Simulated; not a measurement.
# SrNbO3 (Pm-3m): following an unstable mode, part 2 of 3

Which phase does SrNbO3 (Pm-3m) fall into along its unstable mode, and how much energy does it gain?

DFT PBEsol, scalar-relativistic, plane waves, PAW; PAW set soft_1.

So far, highest frequency on the path or at a solved wavevector (cm⁻¹): step 2 (the dispersion) 772. Also lowest frequency on the path (cm⁻¹): step 2 -95.3.

### 4. The mode frozen in, largest atomic shift 0.22 Å

The atoms are moved along the unstable eigenvector, the largest shift by 0.22 Å, with the cell fixed.

File input.yaml:

```yaml
crystal:
  lattice:
    - [4.0179897552, 4.0179897552, 0.0]
    - [4.0179897552, 0.0, 4.0179897552]
    - [4.0179897552, 0.0, -4.0179897552]
  atoms:
    - { symbol: Sr, position: [0.5, 0.25, 0.75] }
    - { symbol: Sr, position: [0.5, 0.75, 0.25] }
    - { symbol: Nb, position: [0.0, 0.0, 0.0] }
    - { symbol: Nb, position: [0.0, 0.5, 0.5] }
    - { symbol: O, position: [0.5, 0.7773768742, 0.7226231258] }
    - { symbol: O, position: [0.5, 0.2226231258, 0.2773768742] }
    - { symbol: O, position: [-0.0547537484, 0.2773768742, 0.7773768742] }
    - { symbol: O, position: [0.0547537484, 0.7226231258, 0.2226231258] }
    - { symbol: O, position: [0.0, 0.75, 0.75] }
    - { symbol: O, position: [0.0, 0.25, 0.25] }
kpoints:
  mp_grid: { grid: [10, 10, 10] }
hamiltonian:
  xc: pbesol
  pseudopotentials: { kind: paw, paw: { folder: soft_1 }, xc_functional: pbe }
scf:
  occupations: { method: methfessel_paxton, width: 0.2 }
output:
  forces: true
  stress: true
  eigenvalues: true
```

On the command line:

```bash
dft run input.yaml --threads 4 --pin off --max-ram 10240MiB --backend cpu --events-out ev --progress --plain --runs-dir out
```

Numbers of over 12 decimals in the logs are rounded to 6 here.

The log of the run:

```text
[...]
Crystal: 10 atoms, lattice volume = 129.735 Å³
Basis set: ecut = 420 eV, 2637 PW (Γ), exchange–correlation on 80×80×80 points (8 copies of the dense FFT grid, shifted against one another)
Bands: 51, of which v1, the nominal top of the filled ones, is band 41 counted from 1 (40 counted from 0)
Symmetry: 16 space group operations
[...]
k-points: 102 of 1000
[...]
k-point 0: bands = [... 37 lower, 9.6849, 9.8409, 9.8409, 12.4021, 12.4021, 12.4322, 15.2524, 15.2667, ... 6 higher]
  k-point 1: bands = [... 37 lower, 9.6787, 9.7885, 9.8114, 12.5267, 12.5497, 12.5790, 15.3734, 15.4136, ... 6 higher]
  k-point 2: bands = [... 37 lower, 9.6102, 9.6321, 9.7206, 12.8545, 12.9181, 12.9496, 15.5631, 15.7187, ... 6 higher]
  k-point 101: bands = [... 37 lower, 9.3332, 9.3332, 9.7770, 12.7036, 14.7878, 14.7878, 15.2241, 15.2241, ... 6 higher]
[key lines of the parts left out:]
SCF converged after 9 iterations
Free energy (F): -19354.453141 eV
Fermi energy:    13.593775 eV
P = ⅓ Tr σ = -0.7689 GPa (-7.689 kbar)
```

Run time: 5.5 s. Hardware: 4 threads of Intel Xeon 6975P-C (Granite Rapids), shared host; peak memory 0.83 GiB; 21 s of CPU time.

This step gave:

```
pressure                         : -0.7689 GPa
energy from the undistorted cell : -2.515 meV/atom
```

The energy, extrapolated to zero smearing, is -2.52 meV/atom against the undistorted cell.

The run ends at a pressure of -0.77 GPa, with forces up to 0.0053 eV/Å.

### 5. Energy along the mode, all amplitudes (two of the runs are shown above)

An imaginary frequency means negative curvature, so the energy should fall and then rise again as anharmonic terms take over.

This step gave:

```
depth at the lowest point sampled  : 2.515 meV/atom
largest atomic shift at that point : 0.22 Å
```

The energy from the parent by largest atomic shift:

```tsv
largest atomic shift (Å)	energy from the parent (meV/atom)
0.000	0
0.040	-0.159
0.080	-0.603
0.140	-1.58
0.220	-2.52
0.320	-0.064
0.450	17.7
```

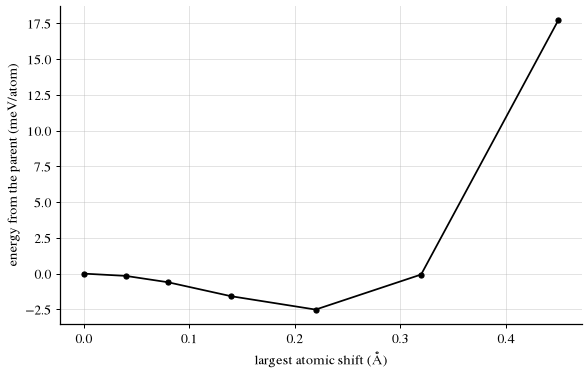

Energy from the parent against largest atomic shift.

Displacement at unit largest shift by atom:

```tsv
atom	x (Å)	y (Å)	z (Å)	size
Sr1	0.00	0.00	0.00	0.00
Sr2	0.00	0.00	0.00	0.00
Nb3	0.00	0.00	0.00	0.00
Nb4	0.00	0.00	0.00	0.00
O5	0.00	0.00	1.00	1.00
O6	0.00	0.00	-1.00	1.00
O7	0.00	-1.00	0.00	1.00
O8	0.00	1.00	0.00	1.00
O9	0.00	0.00	0.00	0.00
O10	0.00	0.00	0.00	0.00
```

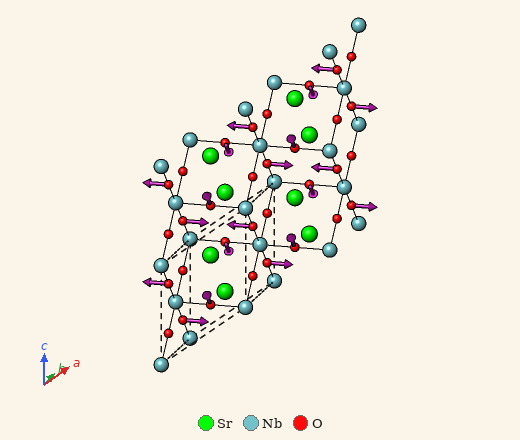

Displacement at unit largest shift as arrows, the longest 1 Å. 2×1×2 cells are drawn. Some periodic images of atoms are drawn too.

The lowest of the steps tried is at 0.22 Å, 2.52 meV/atom below the parent; the bottom of the well need not coincide with a step.

### 6. Relaxation from the frozen mode

Starting from the lowest point found, all atoms and the cell are let go, so that strain and other modes of the same symmetry can join in.

Changes to input.yaml since step 4:

```diff
@@ -27 +27,6 @@
   eigenvalues: true
+relax:
+  adjacent_minimum: "off"
+  f_tol: 0.002
+  max_steps: 120
+  cell: { stress_tol: 0.03 }
```

The log of the run:

```text
[...]
Crystal: 10 atoms, lattice volume = 129.735 Å³
Basis set: ecut = 420 eV, 2637 PW (Γ), exchange–correlation on 80×80×80 points (8 copies of the dense FFT grid, shifted against one another)
Bands: 51, of which v1, the nominal top of the filled ones, is band 41 counted from 1 (40 counted from 0)
Symmetry: 16 space group operations
[...]
k-points: 102 of 1000
[...]
SCF iter   1: F=—  HF=-19355.761199 eV  |F-HF|=—  |Δ(HF+E_count)|=         —  Δρ=5.77e-2  dr2=5.08e0  ethr=3.10e-3  ⟨swp⟩=12.6  Hψ=30134  notcnv=0
[...]
SCF iter   9: F=-19354.453141 eV  HF=-19354.453141 eV  |F-HF|=1.03e-8  |Δ(HF+E_count)|=   4.42e-9  S|Δr|=    0.00e0  Δρ=4.28e-6  dr2=3.21e-8  ethr=1.22e-10  ⟨swp⟩=17.0  Hψ=28974  notcnv=0
SCF 1 converged in 9 iterations: F = -19354.453141 eV  dr2 = 3.21e-8
[...]
relax step   1: F+E_penalty+E_count = -19354.45314056 eV  Δ(F+E_penalty+E_count) = +0.000e0 eV  max|allowed force component| = 5.325e-3 eV/Å  Δτ_max = 0.0000 Å  P = -0.769 GPa  Ω = 129.735 Å³  (9 SCF iters, dr2 threshold 1.00e-7 eV, accepted)
Crystal: 10 atoms, lattice volume = 128.997 Å³
Basis set: ecut = 420 eV, 2589 PW (Γ), exchange–correlation on 80×80×80 points (8 copies of the dense FFT grid, shifted against one another)
[...]
iter 1 solved again at ethr=1.09e-6 eV; its pass at ethr=3.10e-3 eV (dr2=8.96e-4 eV) is discarded
[...]
SCF iter   5: F=-19354.459264 eV  HF=-19354.459264 eV  |F-HF|=4.42e-8  |Δ(HF+E_count)|=   5.08e-7  S|Δr|=    0.00e0  Δρ=8.58e-6  dr2=1.50e-7  ethr=1.22e-9  ⟨swp⟩=9.5  Hψ=25200  notcnv=0
SCF 2 converged in 5 iterations: F = -19354.459264 eV  dr2 = 1.50e-7
[...]
relax step   2: F+E_penalty+E_count = -19354.45926389 eV  Δ(F+E_penalty+E_count) = -6.123e-3 eV  max|allowed force component| = 1.760e-2 eV/Å  Δτ_max = 0.0072 Å  P = +0.250 GPa  Ω = 128.997 Å³  energy of the carried Pulay correction = +1.546e-3 eV  (5 SCF iters, dr2 threshold 1.00e-6 eV, accepted)
Crystal: 10 atoms, lattice volume = 129.060 Å³
Basis set: ecut = 420 eV, 2541 PW (Γ), exchange–correlation on 80×80×80 points (8 copies of the dense FFT grid, shifted against one another)
[...]
SCF iter   4: F=-19354.460112 eV  HF=-19354.460112 eV  |F-HF|=4.17e-7  |Δ(HF+E_count)|=   5.54e-7  S|Δr|=    0.00e0  Δρ=1.97e-5  dr2=8.21e-7  ethr=1.22e-9  ⟨swp⟩=7.8  Hψ=26646  notcnv=0
the search or the solves at the SCF's close seem to have found levels that the self-consistency loop had missed (the run counts 1). By its estimate they hold under 1e-12 electrons; where the run keeps them, the occupations were computed again with them
SCF 3 converged in 4 iterations: F = -19354.460112 eV  dr2 = 8.21e-7
relax step   3: F+E_penalty+E_count = -19354.46011191 eV  Δ(F+E_penalty+E_count) = -8.480e-4 eV  max|allowed force component| = 1.679e-2 eV/Å  Δτ_max = 0.0070 Å  P = +0.091 GPa  Ω = 129.060 Å³  energy of the carried Pulay correction = +1.413e-3 eV  (4 SCF iters, dr2 threshold 1.00e-6 eV, accepted)
[...]
relax step   4: F+E_penalty+E_count = -19354.46061674 eV  Δ(F+E_penalty+E_count) = -5.048e-4 eV  max|allowed force component| = 8.211e-3 eV/Å  Δτ_max = 0.0113 Å  P = +0.001 GPa  Ω = 129.058 Å³  energy of the carried Pulay correction = +1.417e-3 eV  (6 SCF iters, dr2 threshold 2.34e-8 eV, accepted)
[...]
relax step   5: F+E_penalty+E_count = -19354.46082518 eV  Δ(F+E_penalty+E_count) = -2.084e-4 eV  max|allowed force component| = 2.023e-4 eV/Å  Δτ_max = 0.0079 Å  P = -0.002 GPa  Ω = 129.017 Å³  energy of the carried Pulay correction = +1.503e-3 eV  (6 SCF iters, dr2 threshold 3.11e-8 eV, accepted)
[...]
SCF iter   1: F=—  HF=-19354.459484 eV  |F-HF|=—  |Δ(HF+E_count)|=         —  Δρ=5.83e-5  dr2=4.19e-7  ethr=1.12e-6  ⟨swp⟩=3.5  Hψ=40195  notcnv=0
eigensolver tolerance schedule: the retry pair's looser diagonalisation over-reported the residual by 2188.95 of it (diagonalisation noise at 3.75 of the residual, at the tolerance the schedule requests for it); recorded, not acted on — ethr = c·dr2/N_el stays at c = 1.0e-1
SCF iter   2: F=—  HF=-19354.459499 eV  |F-HF|=—  |Δ(HF+E_count)|=   1.51e-5  S|Δr|=    0.00e0  Δρ=2.97e-5  dr2=1.06e-7  ethr=5.10e-10  ⟨swp⟩=3.5  Hψ=13138  notcnv=0
[...]
SCF iter   6: F=-19354.459501 eV  HF=-19354.459501 eV  |F-HF|=7.28e-12  |Δ(HF+E_count)|=  2.55e-11  S|Δr|=    0.00e0  Δρ=8.12e-8  dr2=7.79e-12  ethr=1.00e-12  ⟨swp⟩=10.5  Hψ=25154  notcnv=0
SCF 6 converged in 6 iterations: F = -19354.459501 eV  dr2 = 7.79e-12
relax step   6: F+E_penalty+E_count = -19354.45950102 eV  Δ(F+E_penalty+E_count) = +1.324e-3 eV  max|allowed force component| = 2.153e-4 eV/Å  Δτ_max = 0.0000 Å  P = -0.021 GPa  Ω = 129.017 Å³  stress off target by 2.42e-2 GPa  SCF on the basis re-selected at this cell (its energy is not comparable with the rows above)  (6 SCF iters)
basis re-selected at this cell: Δ(F+E_penalty+E_count) = +1.324e-3 eV, ΔP = -0.020 GPa vs the last step (what re-selecting the basis moved, of the pressure what is left beyond the Pulay correction that the steps carried, after the strain that the cell walked since its last selection, with what the two solves' SCF thresholds leave and, on support functions, any second-order correction that the steps lacked; it is no m [...]
SCF converged after 6 iterations
[...]
Free energy (F): -19354.459501 eV
[...]
Internal energy: -19354.459155 eV  (E = F + TS)
E sigma→0 (E₀):  -19354.459414 eV
Entropy (-TS):   -0.000346 eV (-0.035 meV/atom)
Fermi energy:    13.676142 eV
[...]
--- Forces (eV/Å), atoms counted from 1 ---
  atom   1  Sr     0.00000000     0.00000000     0.00000000
  atom   2  Sr     0.00000000    -0.00000000     0.00000000
  atom   3  Nb    -0.00000000     0.00000000     0.00000000
  atom   4  Nb     0.00000000     0.00000000     0.00000000
  atom   5  O     -0.00000000    -0.00000000    -0.00021530
  atom   6  O      0.00000000     0.00000000     0.00021530
  atom   7  O     -0.00000000     0.00021530     0.00000000
  atom   8  O      0.00000000    -0.00021530     0.00000000
  atom   9  O     -0.00000000    -0.00000000     0.00000000
  atom  10  O      0.00000000     0.00000000     0.00000000
  max |Σ_I F_I| component: 1.41e-17 eV/Å
--- Stress (GPa, compression-positive) ---
       -0.015496      -0.000000      -0.000000
       -0.000000      -0.024209       0.000000
       -0.000000       0.000000      -0.024209
  P = ⅓ Tr σ = -0.0213 GPa (-0.213 kbar)
--- Band table (eV; the first three rows and the last of 102) ---
  k-point 0: bands = [... 37 lower, 9.6842, 9.8774, 9.8774, 12.4861, 12.4861, 12.5487, 15.3128, 15.3602, ... 6 higher]
  k-point 1: bands = [... 37 lower, 9.6970, 9.8285, 9.8518, 12.6095, 12.6301, 12.6935, 15.4169, 15.5211, ... 6 higher]
  k-point 2: bands = [... 37 lower, 9.6570, 9.6777, 9.7637, 12.9353, 12.9925, 13.0598, 15.6130, 15.7860, ... 6 higher]
  k-point 101: bands = [... 37 lower, 9.4127, 9.4127, 9.8231, 12.8038, 14.8149, 14.8149, 15.3161, 15.3161, ... 6 higher]
--- Relaxed structure (5 steps of the walk, 5 accepted, 1 SCFs on fresh bases) ---
  F+E_penalty+E_count = -19354.45950102 eV   max|allowed force component| = 2.153e-4 eV/Å   (the final SCF, on the basis selected at the relaxed cell)
  cell:  # Å, volume = 129.0171 Å³
    - [4.033790, 3.999006, 0.0]
    - [4.033790, 0, 3.999006]
    - [4.033790, 0, -3.999006]
  atoms:
    - { symbol: Sr, position: [0.5, 0.25, 0.75] }
    - { symbol: Sr, position: [0.5, 0.750000, 0.250000] }
    - { symbol: Nb, position: [0, 0, 0] }
    - { symbol: Nb, position: [0, 0.500000, 0.500000] }
    - { symbol: O, position: [0.5, 0.781522, 0.718478] }
    - { symbol: O, position: [0.5, 0.218478, 0.281522] }
    - { symbol: O, position: [-0.063044, 0.281522, 0.781522] }
    - { symbol: O, position: [0.063044, 0.718478, 0.218478] }
    - { symbol: O, position: [0, 0.75, 0.75] }
    - { symbol: O, position: [0, 0.250000, 0.250000] }
```

Wall time 28 s (4 threads); peak memory 0.88 GiB; 1.8 min of CPU time.

Relaxation path:

```tsv
step	energy less that of the first step (eV)	largest force component (eV/Å)	pressure (GPa)	volume (Å³)
1	0.0000	0.0053	-0.77	129.73
2	-0.0061	0.0176	0.25	129.00
3	-0.0070	0.0168	0.09	129.06
4	-0.0075	0.0082	0.00	129.06
5	-0.0077	0.0002	0.00	129.02
6*	-0.0064	0.0002	-0.02	129.02
```

Relaxation steps marked * repeat the geometry before them on a plane-wave basis chosen anew for their cell, so energy and pressure can jump there.

The run keeps the 16 symmetry operations that it works with, so distortions that break them were not tested.

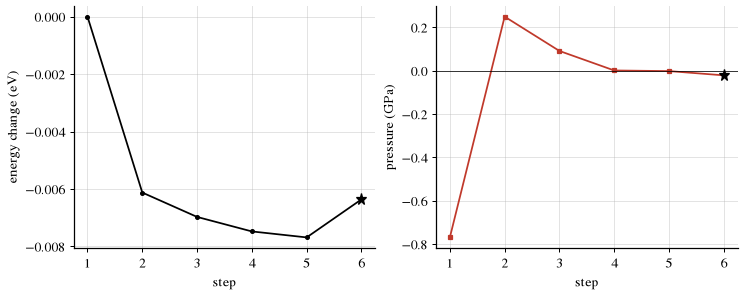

Energy and pressure along the relaxation. Stars mark steps on a basis chosen anew.

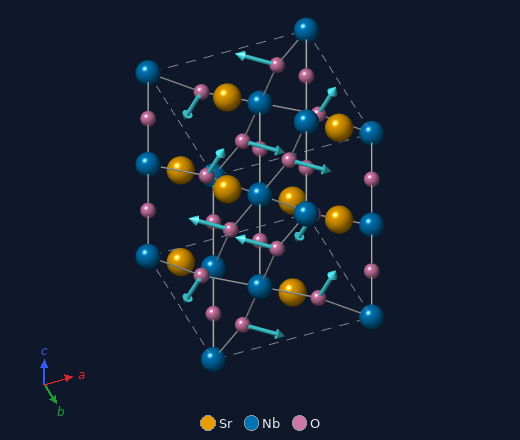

Displacements in the relaxation, exaggerated, measured against the changing cell; the longest in the cell stands for 0.03 Å. Some periodic images of atoms are drawn too.

```tsv
conventional cell, symmetrised	before	after	change
a (Å)	5.682	5.655	-0.5 %
b (Å)	5.682	5.655	-0.5 %
c (Å)	8.036	8.068	+0.4 %
volume (Å³/atom)	12.97	12.90	-0.6 %
```

The atoms that moved most (Å, as changes of fractional coordinates times the final cell):

```tsv
atom	dx	dy	dz	length
O5	0.000	0.000	0.033	0.033
O8	0.000	0.033	0.000	0.033
O6	0.000	0.000	-0.033	0.033
O7	0.000	-0.033	0.000	0.033
```

The relaxed structure:

```cif
data_structure
_symmetry_space_group_name_H-M 'P 1'
_symmetry_Int_Tables_number 1
_cell_length_a 5.6801
_cell_length_b 5.6801
_cell_length_c 5.6801
_cell_angle_alpha 89.504
_cell_angle_beta 59.713
_cell_angle_gamma 59.713
_cell_volume 129.02
loop_
_atom_site_label
_atom_site_type_symbol
_atom_site_fract_x
_atom_site_fract_y
_atom_site_fract_z
_atom_site_occupancy
Sr1 Sr 0.50000 0.25000 0.75000 1
Sr2 Sr 0.50000 0.75000 0.25000 1
Nb3 Nb 0.00000 0.00000 0.00000 1
Nb4 Nb 0.00000 0.50000 0.50000 1
O5 O 0.50000 0.78152 0.71848 1
O6 O 0.50000 0.21848 0.28152 1
O7 O 0.93696 0.28152 0.78152 1
O8 O 0.06304 0.71848 0.21848 1
O9 O 0.00000 0.75000 0.75000 1
O10 O 0.00000 0.25000 0.25000 1
```

Numbers from this step:

| Quantity | Value |
| --- | --- |
| pressure | -0.02130 GPa |
| volume per atom | 12.90 Å³ |

The distorted start has space group I4/mcm; the relaxation ends in I4/mcm.

### 7. The new phase in its own primitive cell

The relaxed structure is symmetrised, reduced to its primitive cell and relaxed tightly, as its phonons need.

input.yaml, the sections that differ from step 6:

```yaml
crystal:
  lattice:
    - [-2.8277239533, 2.8277239533, 4.0337901539]
    - [2.8277239533, -2.8277239533, 4.0337901539]
    - [2.8277239533, 2.8277239533, -4.0337901539]
  atoms:
    - { symbol: Sr, position: [0.75, 0.25, 0.5] }
    - { symbol: Sr, position: [0.25, 0.75, 0.5] }
    - { symbol: Nb, position: [0.0, 0.0, 0.0] }
    - { symbol: Nb, position: [0.5, 0.5, 0.0] }
    - { symbol: O, position: [0.7184780642, 0.7815219358, 0.5] }
    - { symbol: O, position: [0.2815219358, 0.2184780642, 0.5] }
    - { symbol: O, position: [0.7815219358, 0.2815219358, 0.0630438717] }
    - { symbol: O, position: [0.2184780642, 0.7184780642, 0.9369561283] }
    - { symbol: O, position: [0.75, 0.75, 0.0] }
    - { symbol: O, position: [0.25, 0.25, 0.0] }
relax:
  adjacent_minimum: "off"
  f_tol: 0.001
  max_steps: 60
  cell: { stress_tol: 0.01 }
# kpoints, hamiltonian, scf, output: as in step 6
```

The log of the run:

```text
[...]
Crystal: 10 atoms, lattice volume = 129.017 Å³
Basis set: ecut = 420 eV, 2541 PW (Γ), exchange–correlation on 80×80×80 points (8 copies of the dense FFT grid, shifted against one another)
Bands: 51, of which v1, the nominal top of the filled ones, is band 41 counted from 1 (40 counted from 0)
Symmetry: 16 space group operations
[...]
k-points: 102 of 1000
[...]
- { symbol: Sr, position: [0.250000, 0.750000, 0.500000] }
    - { symbol: Nb, position: [0, 0, 0] }
    - { symbol: Nb, position: [0.5, 0.5, 0] }
    - { symbol: O, position: [0.718471, 0.781529, 0.5] }
    - { symbol: O, position: [0.281529, 0.218471, 0.5] }
    - { symbol: O, position: [0.781529, 0.281529, 0.063057] }
    - { symbol: O, position: [0.218471, 0.718471, 0.936943] }
    - { symbol: O, position: [0.75, 0.75, 0] }
    - { symbol: O, position: [0.25, 0.25, 0] }
[key lines of the parts left out:]
SCF converged after 7 iterations
Free energy (F): -19354.459511 eV
Fermi energy:    13.678644 eV
P = ⅓ Tr σ = 0.0054 GPa (0.054 kbar)
```

Wall time 15 s (4 threads); peak memory 0.87 GiB.

Little changed from the start: no atom moved by 0.005 Å and no cell edge by 0.1 %.

This step gave:

```
pressure : 0.005363 GPa
```

The largest force component left is 0.016 meV/Å and the pressure is 0.005 GPa, within the tolerances set. The cell now holds 12.90 Å³/atom.

[end of part 2 of 3]

[Logs are printed without paths, hosts, clocks, repeated set-up lines and the standing remarks that a program may print on its own settings, such as how far it seeks lower states.]

[Hosts, paths, dates, database ids (printed as entryN), source tags and the programs' standing remarks are cut or masked in the printed files.]
